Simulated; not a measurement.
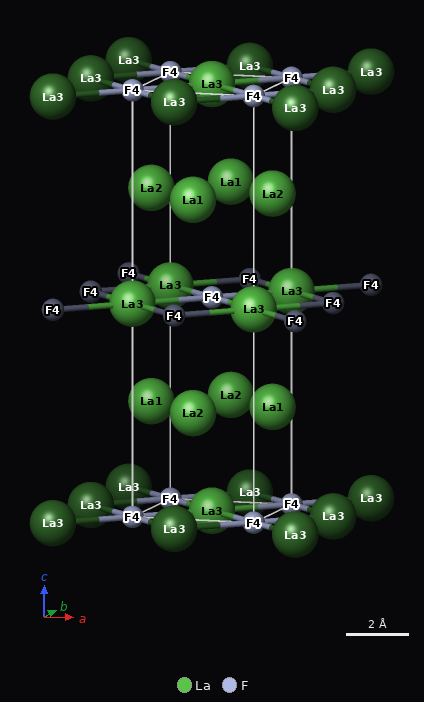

Fig. 1: The structure as given in the input (ball-and-stick view of the cell 2 times as large as that of the calculation, set on its symmetry axes, seen slightly off an axis; neighbours outside the cell are drawn fainter; atoms are numbered from 1 in the order of the input). An atom can appear more than once, as a periodic image.

**Run report: La$_{3}$F, band-structure calculation**

The run: band-structure calculation of La$_{3}$F (I4/mmm, 4 atoms in the cell). Method and program: DFT PBE, scalar-relativistic, plane waves, PAW, no spin polarisation.

The structure was made by a generator, so it may or may not be a known phase. Figures and captions count atoms from 1; the log counts them from 0 in places.

## Log
```
basis.fft_grid_basis auto: the FFT boxes are laid along the combinations [[1, -1, 0], [0, 1, 0], [1, 0, 1]] of the cell's own vectors, 5.858, 7.625 and 4.142 Å long. The dense box has 40×54×30 points. Along the cell's own vectors, as sized, it would have 54×54×54, 2.43 times as many. Of the 16 symmetry operations that the crystal satisfies within crystal.symmetry.tolerance (time reversal apart; of a slab, those that keep its plane) the dense box along the cell's own vectors carries 16, and the one as laid loses 14 of those. basis.fft_grid_basis: typed keeps the cell's own vectors: state it where this run's energies or levels are differenced outside the engine with another run's, or held beside a run that keeps those vectors. Those combinations have planes normal to reciprocal vector 3, as the cell's own vectors have. Each planar average written beside output.write_density, output.write_potential has a row for each plane of the box: 30. The volumetric files lie along those combinations, not along the cell's own vectors: a cube or XSF file states them, and fields.json those of NumPy files.
La: projections on atomic orbitals take those of the free atom [Kr 4d10] 4f0 5s2 5p6 5d1 6s2, of charge +0.00 (hamiltonian.pseudopotentials.projection_atoms); the dataset's partial waves leave at most 1.9e-5 of an orbital's norm unspanned inside its sphere
scf.n_extra_bands = 10 over 20 filled bands (N_el = 40.0): the run solves 30 bands
Engine: dft, x86_64-unknown-linux-gnu
Pseudopotentials: kind: paw
Pseudopotential: La, paw, valence charge 11, recommended cutoff 420 eV (normal), La.paw
Pseudopotential: F, paw, valence charge 7, recommended cutoff 420 eV (normal), F.paw
Functional definition: PBE
  parameter kappa = 0.804
  parameter beta = 0.06672455060314922
  exchange = pbe_x(kappa = kappa, mu = beta*pi^2/3)
  correlation = pbe_c(beta = beta)
Crystal: 4 atoms, lattice volume = 120.794 Å³
Basis set: ecut = 420 eV, 2315 PW (Γ), FFT grids on a1−a2, a2, a1+a3, exchange–correlation on 80×108×60 points (8 copies of the dense FFT grid, shifted against one another)
Bands: 30, of which v1, the nominal top of the filled ones, is band 20 counted from 1 (19 counted from 0)
Symmetry: 16 space group operations
Space group: I4/mmm (ITA 139), of the structure as read, at distance tolerance 4.9e-5 Å
k-points: 244 of 2744
Non-local potential: La, projectors of the file, l = 0: 3, l = 1: 2, l = 2: 2, l = 3: 3
Non-local potential: F, projectors of the file, l = 0: 2, l = 1: 2, l = 2: 1
PAW form: soft (Blöchl's): semilocal exchange-correlation on the pseudo side does not see the compensation charge
PAW one-centre angular grid: La, 590 points (default); XC on 64 Gauss nodes
PAW one-centre angular grid: F, 110 points (default); XC on 64 Gauss nodes
Initial density: superposition of atomic densities (neutral atoms: chi_scale 0, normalization atom), corrected by the library's trained network
Initial wavefunctions: pseudopotential atomic-orbital guess
Functional: x = pbe(κ = 0.804, μ = 0.2195149727645171), c = pbe(β = 0.06672455060314922)
SCF iter   1: F=—  HF=-19557.992745 eV  |F-HF|=—  |Δ(HF+E_count)|=         —  Δρ=1.62e-2  dr2=2.13e0  ethr=1.77e-3  ⟨swp⟩=5.1  Hψ=33392  notcnv=0
preconditioner: auto → Kerker (q_TF=auto, 2.269 Å⁻¹)  [metal: Δε(μ)=0.004 eV  Ē_g=11.537 eV  σ=0.100 eV  W_gap=0.02  n_scr=24 (ndim 8)  ℏωp=19.1 eV  f_vac=0.000  D(μ)=6.58/eV (n_scr^D=54)]
SCF iter   2: F=—  HF=-19557.831390 eV  |F-HF|=—  |Δ(HF+E_count)|=   1.61e-1  Δρ=4.43e-3  dr2=2.72e-2  ethr=1.77e-3  ⟨swp⟩=3.2  Hψ=14058  notcnv=0  defer=302
SCF iter   3: F=—  HF=-19557.826437 eV  |F-HF|=—  |Δ(HF+E_count)|=   4.95e-3  Δρ=2.42e-3  dr2=1.48e-2  ethr=6.81e-5  ⟨swp⟩=2.5  Hψ=13973  notcnv=0  defer=302
SCF iter   4: F=—  HF=-19557.824139 eV  |F-HF|=—  |Δ(HF+E_count)|=   2.30e-3  Δρ=1.24e-3  dr2=3.10e-3  ethr=3.70e-5  ⟨swp⟩=2.9  Hψ=11306  notcnv=0  defer=299
SCF iter   5: F=—  HF=-19557.823700 eV  |F-HF|=—  |Δ(HF+E_count)|=   4.39e-4  Δρ=4.43e-4  dr2=3.68e-4  ethr=7.75e-6  ⟨swp⟩=2.1  Hψ=13332  notcnv=0  defer=291
SCF iter   6: F=—  HF=-19557.823663 eV  |F-HF|=—  |Δ(HF+E_count)|=   3.65e-5  Δρ=1.45e-4  dr2=2.33e-5  ethr=9.21e-7  ⟨swp⟩=2.0  Hψ=10444  notcnv=0  defer=288
SCF iter   7: F=—  HF=-19557.823638 eV  |F-HF|=—  |Δ(HF+E_count)|=   2.57e-5  Δρ=4.94e-5  dr2=2.82e-6  ethr=5.83e-8  ⟨swp⟩=2.0  Hψ=11357  notcnv=0  defer=286
SCF iter   8: F=—  HF=-19557.823638 eV  |F-HF|=—  |Δ(HF+E_count)|=   2.08e-7  Δρ=9.72e-6  dr2=1.53e-7  ethr=7.06e-9  ⟨swp⟩=2.0  Hψ=12024  notcnv=0  defer=286
SCF iter   9: F=-19557.823638 eV  HF=-19557.823638 eV  |F-HF|=1.33e-9  |Δ(HF+E_count)|=   1.50e-8  Δρ=2.47e-6  dr2=8.64e-9  ethr=2.50e-10  ⟨swp⟩=18.3  Hψ=62068  notcnv=0
SCF 1 converged in 9 iterations: F = -19557.823638 eV  dr2 = 8.64e-9
  greatest PAW one-centre occupation: 0.972 electrons in one spin orbital (limit 2), on the La atom at site 2 (counted from 0), in its partial waves of l = 0
NSCF: frozen V_eff on 130 k-points
NSCF: frozen V_eff on 405 k-points
SCF converged after 9 iterations
Free energy (F): -19557.823638 eV
Harris-Foulkes:  -19557.823638 eV  (|F-HF|=1.33e-9)
Internal energy: -19557.789776 eV  (E = F + TS)
E sigma→0 (E₀):  -19557.806707 eV
Entropy (-TS):   -0.033861 eV (-8.465 meV/atom)
Fermi energy:    10.541946 eV
--- Per-component energies (eV) ---
  E_band       = -161.598014
  E_kinetic    = 791.154781
  E_local      = -1741.542187  (includes V_loc(G=0)·N_el)
  E_nonlocal   = 361.262970
  E_hartree    = 615.302789
  E_xc         = -499.019042
  E_vxc        = -546.890995  (∫ρ·V_xc dr)
  E_paw        = -16450.462498  (= ΣΔE_a)
  E_vpaw       = -256.191472  (= ΣTr[D̂ρ^β])
  E_aug_tail   = 0.002032  (compensation charges beyond the density's cutoff)
  E_ewald      = -2634.488623
  E_smearing   = -0.033861  (= −TS)
  E_closure    = 0.000000  (closes the sum)
  Σ components = -19557.823638   (vs F -19557.823638, Δ=0.00e0)
--- Forces (eV/Å), atoms counted from 1 ---
  atom   1  La     0.00000000     0.00000000    -0.00000000
  atom   2  La    -0.00000000     0.00000000     0.00000000
  atom   3  La     0.00000000     0.00000000     0.00000000
  atom   4  F     -0.00000000    -0.00000000    -0.00000000
  max |Σ_I F_I| component: 1.21e-17 eV/Å
--- Stress (GPa, compression-positive) ---
       -0.001745      -0.000000       0.000000
       -0.000000      -0.001745       0.000000
        0.000000       0.000000       0.006115
  P = ⅓ Tr σ = 0.0009 GPa (0.009 kbar)
--- Band table (eV; the first three rows and the last of 244) ---
  k-point 0: bands = ["-23.2732", "-22.5951", "-21.0551", "-13.0564", "-7.4404", "-7.4404", "-6.9526", "-6.8071", "-6.8071", "-6.0769", "-4.8692", "-3.8170", "-3.8170", "5.2332", "5.2332", "5.5408", "7.2285", "8.2323", "9.1614", "9.7588", "10.2081", "10.8189", "10.8189", "11.2241", "11.3149", "11.4409", "11.4687", "11.5297", "11.5297", "11.7756"]
  k-point 1: bands = ["-23.2710", "-22.5609", "-21.0977", "-13.0612", "-7.4832", "-7.2707", "-6.9375", "-6.8210", "-6.8046", "-6.0555", "-4.9033", "-4.1091", "-3.7919", "5.1410", "5.2254", "5.5365", "7.4058", "8.3593", "9.3488", "10.0283", "10.3250", "10.5880", "10.9164", "11.1950", "11.3950", "11.4334", "11.4609", "11.5157", "11.5468", "11.8028"]
  k-point 2: bands = ["-23.2648", "-22.4631", "-21.2142", "-13.0723", "-7.5993", "-6.8982", "-6.8598", "-6.8062", "-6.7833", "-5.9920", "-4.9970", "-4.8573", "-3.7207", "4.9518", "5.2085", "5.5269", "7.9222", "8.6523", "9.6214", "10.1484", "10.6374", "11.0074", "11.0858", "11.1409", "11.3928", "11.4404", "11.4466", "11.4886", "11.6163", "11.7920"]
  k-point 243: bands = ["-23.2720", "-22.5967", "-21.0551", "-13.0567", "-7.4449", "-7.4449", "-6.8080", "-6.8014", "-6.8014", "-6.2454", "-4.8685", "-3.8173", "-3.8173", "5.2351", "5.2351", "5.4752", "7.1382", "9.1627", "9.4828", "10.0408", "10.0632", "10.3284", "10.4966", "10.4966", "11.2876", "11.4145", "11.4529", "11.4529", "11.4841", "11.5306"]
--- Löwdin populations: 4 sites ---
  site symbol       q [e]
     0     La     11.0681
     1     La     11.0681
     2     La     10.2691
     3      F      7.5225
  spilling = 0.001807 (of n_electrons = 40.000000)
--- Bader charges: 4 sites ---
  site symbol  charge [e]  shift [e]
     0     La     -0.0899     0.0000
     1     La     -0.0899     0.0000
     2     La      1.1168     0.0000
     3      F     -0.9369     0.0000
  estimated error of the sums over rays = 4.7e-4 e
```

## File bader_charges.tsv
```
# site	symbol	x_ang	y_ang	z_ang	partial_charge_e	electrons	volume_ang3	relative_density_drop	shared_charge_e	partial_wave_shift_e
# quadrature_error_electrons = 4.7e-4
0	La	0.0000	2.0712	3.5199	-0.08994	57.08994	34.21	-	-0.08994	0.00000
1	La	2.0712	0.0000	3.5199	-0.08994	57.08994	34.21	-	-0.08994	0.00000
2	La	0.0000	0.0000	7.0398	1.11675	55.88325	34.22	-	1.11675	0.00000
3	F	0.0000	0.0000	0.0000	-0.93687	9.93687	18.16	-	-0.93687	0.00000
```

## File populations.tsv
```
# site	symbol	l	j	q
# orbitals = lowdin
# n_electrons = 40.000000
# spilling = 0.001807
# projection_atom_La: [Kr 4d10] 4f0 5s2 5p6 5d1 6s2
0	La	0_5S	-	1.791721
0	La	0_6S	-	0.530192
0	La	1_5P	-	5.702158
0	La	2_5D	-	2.775917
0	La	3_4F	-	0.268074
1	La	0_5S	-	1.791721
1	La	0_6S	-	0.530192
1	La	1_5P	-	5.702158
1	La	2_5D	-	2.775917
1	La	3_4F	-	0.268074
2	La	0_5S	-	1.959526
2	La	0_6S	-	0.520131
2	La	1_5P	-	5.955493
2	La	2_5D	-	1.673150
2	La	3_4F	-	0.160827
3	F	0_2S	-	1.928066
3	F	1_2P	-	5.594392
```

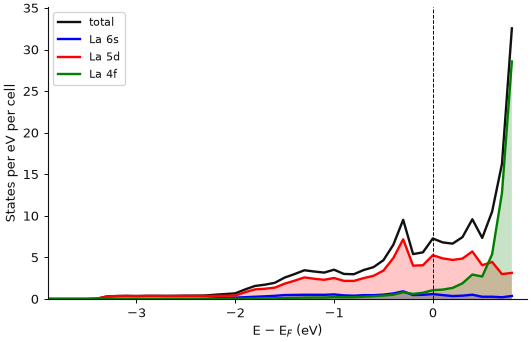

Fig. 2: Density of states (projected on Löwdin-orthogonalised atomic shells), with energies from the Fermi level. There are states at the Fermi level: a metal at this level of theory. The curves stop near 0.8 eV above the Fermi level, where the computed bands end.

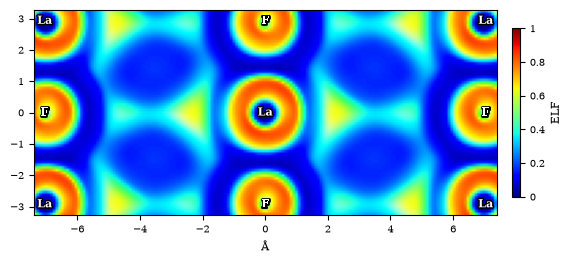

Fig. 3: Electron localisation function on the (11̄0) plane of the conventional cell. The section cuts through La and F sites. La–F (2.93 Å): the ELF is about 0.05 at the midpoint (no shared pair; the contact is polar).5. The strong features right at La lie inside the PAW spheres (semicore, d or f shells) and say nothing about bonding. Core electrons are frozen (PAW), so the fields are smoothed inside the atomic spheres.

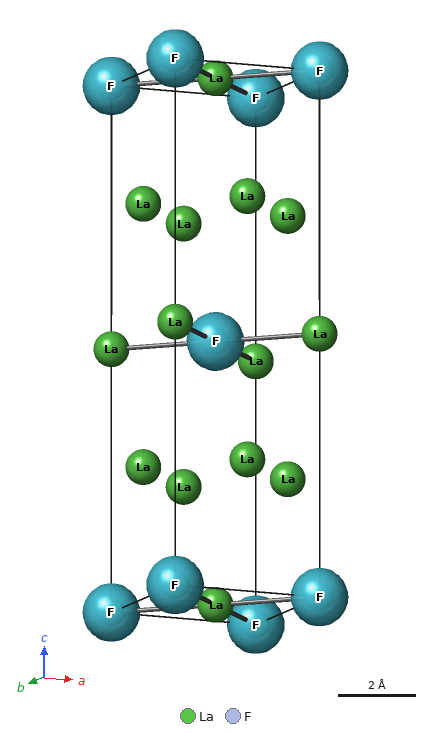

Fig. 4: Isosurface of the electron localisation function at 0.75 (cyan), seen at an oblique angle. Only the valence region is drawn (cores and ρ < 0.01 e/Å³ removed). Sticks mark near contacts. The outline is the cell set on symmetry axes. Values along the shortest contacts: La–F (2.93 Å): the ELF is about 0.05 at the midpoint (a polar contact without a shared pair, in a metal).

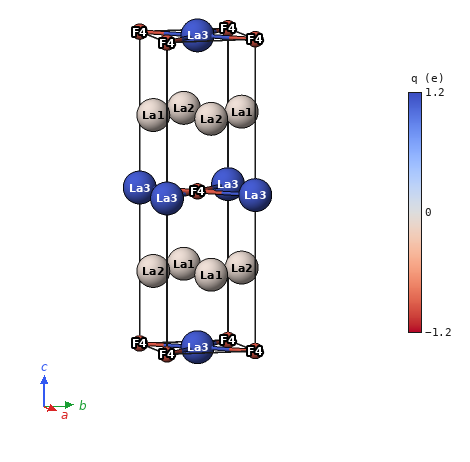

Fig. 5: Bader charges, as the colour of each atom (ball-and-stick view of the cell 2 times as large as that of the calculation, set on its symmetry axes, seen slightly off an axis; atoms are numbered from 1 in the order of the input). By element: La −0.09 to +1.12 and F −0.94 e.

This output came from the following input.

## The input
```yaml
crystal:
  lattice:
    - [-2.0711559617, 2.0711559617, 7.0397852445]
    - [2.0711559617, -2.0711559617, 7.0397852445]
    - [2.0711559617, 2.0711559617, -7.0397852445]
  atoms:
    - { symbol: La, position: [0.75, 0.25, 0.5] }
    - { symbol: La, position: [0.25, 0.75, 0.5] }
    - { symbol: La, position: [0.5, 0.5, 0.0] }
    - { symbol: F, position: [0.0, 0.0, 0.0] }
basis:
  ecutwfc: 420
kpoints:
  mp_grid: { grid: [14, 14, 14] }
  band_path:
    path:
      - [[0.0, 0.0, 0.0], [0.0, 0.0, 0.5], [0.25, 0.25, 0.25], [0.0, 0.5, 0.0], [0.0, 0.0, 0.0], [0.5, 0.5, -0.5], [0.27163948, 0.72836052, -0.27163948]]
      - [[-0.27163948, 0.27163948, 0.27163948], [0.0, 0.0, 0.0]]
      - [[0.0, 0.0, 0.5], [-0.04327896, 0.04327896, 0.5]]
      - [[0.5, 0.5, -0.04327896], [0.5, 0.5, -0.5]]
    npoints: 14
hamiltonian:
  xc: pbe
scf:
  occupations: { method: gaussian, width: 0.1 }
  n_extra_bands: 10
output:
  forces: true
  stress: true
  eigenvalues: true
  populations: true
  dos: { projected: true, de: 0.02, nscf_kmesh: { grid: [17, 17, 17] } }
  bader: true
  write_density: true
  write_potential: true
  elf: true
  volumetric_format: npy
```

Run as:
```bash
dft run input.yaml --threads 1 --pin off --max-ram 2560MiB --backend cpu --events-out ev --progress --plain --runs-dir out
```

## Key numbers

| quantity | value |
| --- | --- |
| outcome | converged |
| space group (tolerance 0.01 Å) | I4/mmm (139) |
| electrons treated | 40 |
| free energy | −19557.8236 eV |
| Fermi energy | 10.542 eV |
| gap on the k-point mesh | none (metallic) |
| pressure | 0.00 GPa |
| largest force (length of the vector) | under 0.001 eV/Å |
| hardware | 1 thread of AMD EPYC (Zen 3), 189 GiB of memory available, shared host |
| wall time | 5.6 min |
| peak memory | 1.2 GiB |
